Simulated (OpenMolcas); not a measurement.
# AlSiNH8 (SMILES [AlH3-][NH2+][SiH3]), step by step, part 3 of 3

OpenMolcas 26.06.

## 6. An energy scan at MC-PDFT[tPBE](2,2)/ANO-RCC-VDZP (DKH2, RICD fitting) (run 5)

The input, step5.inp:

```
* AlH8NSi MC-PDFT
>>> COPY $CurrDir/step2.RasOrb $Project.RasOrb
>>> ForEach K in (1, 2, 3, 4, 5, 6, 7, 8, 9)

&gateway
 coord
 $CurrDir/point$K.xyz
 basis
 ANO-RCC-VDZP
 group
 NoSym
 ricd

&seward

&rasscf
 fileorb
 $Project.RasOrb
 spin
 1
 nactel
 2 0 0
 inactive
 20
 ras2
 2
 orblisting
 Nothing

&mcpdft
 ksdft
 T:PBE
>>> EndDo
```

Started as:

```console
$ export MOLCAS_MEM=1860
$ pymolcas step5.inp > step5.log
```

The log of the run:

```text
--- Start Module: gateway ---

                                              &GATEWAY

                       available to each process: 1.9 GB of memory, 1 thread

++    Symmetry information:
      ---------------------

                    Character Table for C1

                             E
                    a        1  x, y, xy, Rz, z, xz, Ry, yz, Rx, I
--

++    Basis set information:
      ----------------------

      Basis set label: AL.ANO-RCC...4S3P1D.

      Electronic valence basis set:
      ------------------
      Associated Effective Charge  13.000000 au
      Associated Actual Charge     13.000000 au
      Nuclear Model: Point charge

      Shell  nPrim  nBasis  Cartesian Spherical Contaminant
         s      17       4        X
         p      12       3        X
         d       5       1                 X

      Basis set label: N.ANO-RCC...3S2P1D.

      Electronic valence basis set:
      ------------------
      Associated Effective Charge   7.000000 au
      Associated Actual Charge      7.000000 au
      Nuclear Model: Point charge

      Shell  nPrim  nBasis  Cartesian Spherical Contaminant
         s      14       3        X
         p       9       2        X
         d       4       1                 X

      Basis set label: SI.ANO-RCC...4S3P1D.

      Electronic valence basis set:
      ------------------
      Associated Effective Charge  14.000000 au
      Associated Actual Charge     14.000000 au
      Nuclear Model: Point charge

      Shell  nPrim  nBasis  Cartesian Spherical Contaminant
         s      17       4        X
         p      12       3        X
         d       5       1                 X

      Basis set label: H.ANO-RCC...2S1P.

      Electronic valence basis set:
      ------------------
      Associated Effective Charge   1.000000 au
      Associated Actual Charge      1.000000 au
      Nuclear Model: Point charge

      Shell  nPrim  nBasis  Cartesian Spherical Contaminant
         s       8       2        X
         p       4       1        X
--

++    Molecular structure info:
      -------------------------

                    ************************************************
                    **** Cartesian Coordinates / bohr, angstrom ****
                    ************************************************

     Center  Label                x              y              z                     x              y              z
        1      AL1             -1.554683       2.169007      -1.192451             -0.822703       1.147789      -0.631018
        2      N2               0.092780       0.151535       1.724341              0.049097       0.080189       0.912482
        3      SI3              1.802037      -2.479341       0.450477              0.953597      -1.312011       0.238382
[... 7 lines of this table left out ...]
       11      H11             -0.085232      -4.272125      -0.548622             -0.045103      -2.260711      -0.290318

                    ***************************************
                    *    InterNuclear Distances / bohr    *
                    ***************************************

               1 AL1           2 N2            3 SI3           4 H4            5 H5            6 H6
    1 AL1      0.000000
    2 N2       3.910499        0.000000
    3 SI3      5.964388        3.386119        0.000000
    4 H4       3.039993        5.241187        5.474565        0.000000
[... 6 lines of this table left out ...]
   11 H11      6.637920        4.976627        2.788199        5.276510        8.854104        8.091781

               7 H7            8 H8            9 H9           10 H10          11 H11
    7 H7       0.000000
    8 H8       3.084533        0.000000
    9 H9       5.293202        5.474807        0.000000
   10 H10      5.563400        6.637947        4.361115        0.000000
   11 H11      6.634542        5.345413        4.361709        4.672948        0.000000

                    *******************************************
                    *    InterNuclear Distances / angstrom    *
                    *******************************************

               1 AL1           2 N2            3 SI3           4 H4            5 H5            6 H6
    1 AL1      0.000000
    2 N2       2.069347        0.000000
    3 SI3      3.156218        1.791857        0.000000
    4 H4       1.608695        2.773517        2.897015        0.000000
[... 6 lines of this table left out ...]
   11 H11      3.512636        2.633517        1.475451        2.792209        4.685390        4.281986

               7 H7            8 H8            9 H9           10 H10          11 H11
    7 H7       0.000000
    8 H8       1.632264        0.000000
    9 H9       2.801042        2.897143        0.000000
   10 H10      2.944024        3.512651        2.307803        0.000000
   11 H11      3.510849        2.828671        2.308117        2.472818        0.000000

                    **************************************
                    *    Valence Bond Angles / degree    *
                    **************************************
                          Atom centers                 Phi
                      7 H7       2 N2       8 H8       106.92
                      9 H9       3 SI3     10 H10      110.05
                      9 H9       3 SI3     11 H11      110.09
                     10 H10      3 SI3     11 H11      113.84
--

            Nuclear Potential Energy            154.91758189 au

--- Stop Module: gateway /rc=_RC_ALL_IS_WELL_ ---
--- Module gateway spent 1 second ---

--- Start Module: seward ---

                                              &SEWARD

[... 134 lines left out ...]
      Convergence after 11 iterations
[... 12 lines left out ...]
      conf/sym  11     Coeff  Weight
[... 14 lines left out ...]
      RASSCF energy for state  1                   -591.08472945
[... 42 lines left out ...]
      Dipole Moment (debye):
[... 120 lines left out ...]
      Wave function energy weight                0.00
[... 269 lines left out ...]
      Nuclear repulsion energy =  154.21505859
[... 89 lines left out ...]
      printout of CI-coefficients larger than  0.05 for root  1
[... 9 lines left out ...]
      *                                                    Final results                                                     *
[... 19 lines left out ...]
::    RASSCF root number  1 Total energy:   -591.09568824
[... 92 lines left out ...]
      Spin density orbitals for root   1 are written to the SPDORB.1 file
[... 117 lines left out ...]
      Total MCPDFT energy for state   1                                  -592.20739815
[... 284 lines left out ...]
      Convergence after  9 iterations
[... 12 lines left out ...]
      conf/sym  11     Coeff  Weight
[... 14 lines left out ...]
      RASSCF energy for state  1                   -591.09120114
[... 42 lines left out ...]
      Dipole Moment (debye):
[... 118 lines left out ...]
      Wave function energy weight                0.00
[... 267 lines left out ...]
      Nuclear repulsion energy =  152.87152764
[... 89 lines left out ...]
      printout of CI-coefficients larger than  0.05 for root  1
[... 9 lines left out ...]
      *                                                    Final results                                                     *
[... 19 lines left out ...]
::    RASSCF root number  1 Total energy:   -591.07129122
[... 92 lines left out ...]
      Spin density orbitals for root   1 are written to the SPDORB.1 file
[... 117 lines left out ...]
      Total MCPDFT energy for state   1                                  -592.18267180
[... 284 lines left out ...]
      Convergence after 10 iterations
[... 12 lines left out ...]
      conf/sym  11     Coeff  Weight
[... 14 lines left out ...]
      RASSCF energy for state  1                   -591.03842605
[... 42 lines left out ...]
      Dipole Moment (debye):
[... 118 lines left out ...]
      Wave function energy weight                0.00
[... 267 lines left out ...]
      Nuclear repulsion energy =  151.30387368
[... 89 lines left out ...]
      printout of CI-coefficients larger than  0.05 for root  1
[... 9 lines left out ...]
      *                                                    Final results                                                     *
[... 19 lines left out ...]
::    RASSCF root number  1 Total energy:   -591.00292922
[... 92 lines left out ...]
      Spin density orbitals for root   1 are written to the SPDORB.1 file
[... 117 lines left out ...]
      Total MCPDFT energy for state   1                                  -592.11073608
[... 284 lines left out ...]
      Convergence after 10 iterations
[... 12 lines left out ...]
      conf/sym  11     Coeff  Weight
[... 14 lines left out ...]
      RASSCF energy for state  1                   -590.97572284
[... 42 lines left out ...]
      Dipole Moment (debye):
[... 118 lines left out ...]
      Wave function energy weight                0.00
[... 267 lines left out ...]
      Nuclear repulsion energy =  149.86922762
[... 89 lines left out ...]
      printout of CI-coefficients larger than  0.05 for root  1
[... 9 lines left out ...]
      *                                                    Final results                                                     *
[... 19 lines left out ...]
::    RASSCF root number  1 Total energy:   -590.96079370
[... 92 lines left out ...]
      Spin density orbitals for root   1 are written to the SPDORB.1 file
[... 117 lines left out ...]
      Total MCPDFT energy for state   1                                  -592.06054921
[... 284 lines left out ...]
      Convergence after  9 iterations
[... 12 lines left out ...]
      conf/sym  11     Coeff  Weight
[... 14 lines left out ...]
      RASSCF energy for state  1                   -590.95634980
[... 42 lines left out ...]
      Dipole Moment (debye):
[... 26 lines left out ...]
      Total        0.3399  -0.6235   0.5973  -0.2157  -0.2045  -0.2020   0.2534   0.2529  -0.0018  -0.0970

                   H11
      Nuclear      1.0000
      Electronic  -1.0990

      Total       -0.0990
--

      Natural Bond Order analysis for root number:  1

++    Natural Bond Order analysis
      ---------------------------
      Based on LoProp computed density
      -------------------------------------------------------------------------------------
      Atom A       Atom B       Bond Order
      -------------------------------------------------------------------------------------
      NBO located      1.011 non-bonded electrons on atom AL1
      NBO located      0.999 non-bonded electrons on atom AL1
      NBO located      1.000 non-bonded electrons on atom AL1
      NBO located      1.000 non-bonded electrons on atom AL1
      NBO located      1.000 non-bonded electrons on atom AL1
      NBO located      0.999 non-bonded electrons on atom N2
      NBO located      0.936 non-bonded electrons on atom N2
      NBO located      1.001 non-bonded electrons on atom SI3
      NBO located      0.998 non-bonded electrons on atom SI3
      NBO located      0.999 non-bonded electrons on atom SI3
      NBO located      1.000 non-bonded electrons on atom SI3
      NBO located      1.000 non-bonded electrons on atom SI3
      The remaining   12.211 electrons are to be considered as diffuse
--

--

      Average orbitals are written to the RASORB file
      Natural orbitals for root   1 are written to the RASORB.1 file
      Spin density orbitals for root   1 are written to the SPDORB.1 file

--- Stop Module: rasscf /rc=_RC_ALL_IS_WELL_ ---
--- Module rasscf spent 2 seconds ---

--- Start Module: mcpdft ---

                                              &MCPDFT

                       available to each process: 1.9 GB of memory, 1 thread

 ###############################################################################
 ###    WARNING: Deprecation warning: KSDF should be replaced                ###
 ###    with FUNC keyword                                                    ###
 ###############################################################################

++    Wave function specifications:
      -----------------------------

      Number of closed shell electrons          40
      Number of electrons in active shells       2
      Max number of holes in RAS1 space          0
      Max nr of electrons in RAS3 space          0
      Number of inactive orbitals               20
      Number of active orbitals                  2
      Number of secondary orbitals              68
      Spin quantum number                      0.0
      State symmetry                             1
      Number of CSFs                             3
      Number of RASSCF root(s) available         1
--

++    Orbital specifications:
      -----------------------

      Symmetry species                           1
                                                 a
      Frozen orbitals                            0
      Inactive orbitals                         20
      Active orbitals                            2
      RAS1 orbitals                              0
      RAS2 orbitals                              2
      RAS3 orbitals                              0
      Secondary orbitals                        68
      Deleted orbitals                           0
      Number of basis functions                 90
--

++    MCPDFT specifications:
      ----------------------

      Cholesky decomposition                     On
      Type of calculation                        MC-PDFT
      On-Top Functional                          T:PBE
      Exchange scaling factor                    1.00
      Correlation scaling factor                 1.00
      Wave function energy weight                0.00
--

      Numerical integration parameters
      --------------------------------
      Radial quadrature type:                         MHL
      Size of radial grid:                            75
      Lebedev angular grid:                           29
      Angular grid pruned with the crowding factor:  3.00E+00
                                 and fading factor:  6.00E+00
      Screening threshold for integral computation:   1.00E-11
      Radial quadrature accuracy:                     1.00E-25
      Maximum batch size:                             128
      AO values are stored on disk

++    DFT functional specifications:
      ------------------------------
      Using Libxc version: 6.2.2
      Please cite the following reference:
      S. Lehtola, C. Steigemann, M. J.T. Oliveira, and M. A.L. Marques.,  SoftwareX 7, 1–5 (2018) doi:10.1016/j.softx.2017.11.002

      * Perdew, Burke & Ernzerhof
        - J. P. Perdew, K. Burke, and M. Ernzerhof.,  Phys. Rev. Lett. 77, 3865 (1996) doi:10.1103/PhysRevLett.77.3865
        - J. P. Perdew, K. Burke, and M. Ernzerhof.,  Phys. Rev. Lett. 78, 1396 (1997) doi:10.1103/PhysRevLett.78.1396
      * Perdew, Burke & Ernzerhof
        - J. P. Perdew, K. Burke, and M. Ernzerhof.,  Phys. Rev. Lett. 77, 3865 (1996) doi:10.1103/PhysRevLett.77.3865
        - J. P. Perdew, K. Burke, and M. Ernzerhof.,  Phys. Rev. Lett. 78, 1396 (1997) doi:10.1103/PhysRevLett.78.1396
--
   File JOBOLD not found -- use JOBIPH.
      The MO-coefficients are taken from the file:
      JOBIPH
 Reference MC-SCF energies taken from JOBIPH

++    MC-PDFT RESULTS, STATE 0001
      ---------------------------

      MCSCF reference energy                                             -590.95634980

      Integrated total density:                                                 42.000
      Integrated alpha density before functional transformation:                21.000
      Integrated  beta density before functional transformation:                21.000
      Integrated alpha density  after functional transformation:                21.980
      Integrated  beta density  after functional transformation:                20.020
      Integrated alpha tau     before functional transformation:                 0.000
      Integrated  beta tau     before functional transformation:                 0.000
      Integrated alpha tau      after functional transformation:                 0.000
      Integrated  beta tau      after functional transformation:                 0.000
      NOTE:
      Densities after transformation are intermediate quantities
      and should not be interpreted as real spin densities

      Exchange energy scaling factor                                          1.000000
      Correlation energy scaling factor                                       1.000000

      Integrated alpha exchange energy                                      -24.230614
      Integrated beta  exchange energy                                      -23.571410
      Integrated  correlation   energy                                       -1.407799

      Nuclear Repulsion energy                                            149.09654969
      CASSCF contribution energy                                         -542.84595832
      On-top energy                                                       -49.20982236

      Total MCPDFT energy for state   1                                  -592.05578068
--

::    MCPDFT root number  1 Total energy:   -592.05578068

--- Stop Module: mcpdft /rc=_RC_ALL_IS_WELL_ ---
--- Module mcpdft spent 1 second ---

>>> END FOREACH

.##################.
.# Happy landing! #.
.##################.

    Timing: Wall=77.38 User=72.19 System=5.05
```

Wall time 78 s (1 thread of Intel Xeon Platinum 8375C at 2.90GHz (Ice Lake), shared host); peak memory 0.085 GiB.

The scan, from its lowest point:

```csv
H9–Si3 (Å),energy (kJ/mol)
1.339,27.9
1.487,0.0
1.636,12.1
1.859,64.9
2.157,153.7
2.529,253.8
2.975,336.7
3.570,385.6
4.462,398.1
```

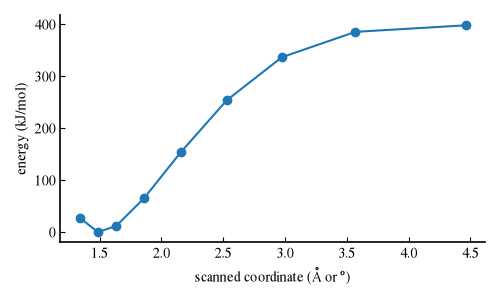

Energy along the scan.

## 7. Results

What follows sums up all 3 parts.

```
                                                         quantity          value
                               run 1, HF/ANO-RCC-MB: total energy  -590.83533 Eh
                              run 1, HF/ANO-RCC-MB: dipole moment         5.44 D
                                run 1, HF/ANO-RCC-MB: HOMO energy      -10.87 eV
                                run 1, HF/ANO-RCC-MB: LUMO energy        4.39 eV
                              run 1, HF/ANO-RCC-MB: HOMO–LUMO gap       15.26 eV
                    run 2, CASSCF(2,2)/ANO-RCC-VDZP: total energy  -591.09569 Eh
  run 2, CASSCF(2,2)/ANO-RCC-VDZP: dipole moment (CASSCF density)         5.18 D
       run 3, CASPT2(2,2)/ANO-RCC-VDZP: lowest energy of the scan  -591.46063 Eh
    run 4, SC-NEVPT2(2,2)/ANO-RCC-VDZP: lowest energy of the scan  -591.45634 Eh
run 5, MC-PDFT[tPBE](2,2)/ANO-RCC-VDZP: lowest energy of the scan  -592.20740 Eh
```

Mulliken charges (run 1, HF/ANO-RCC-MB) run from -0.78 on N2 to +0.53 on Si3; they depend strongly on the basis. Mulliken charges (run 2, CASSCF(2,2)/ANO-RCC-VDZP) run from -0.41 on N2 to +0.77 on Si3; they depend strongly on the basis.
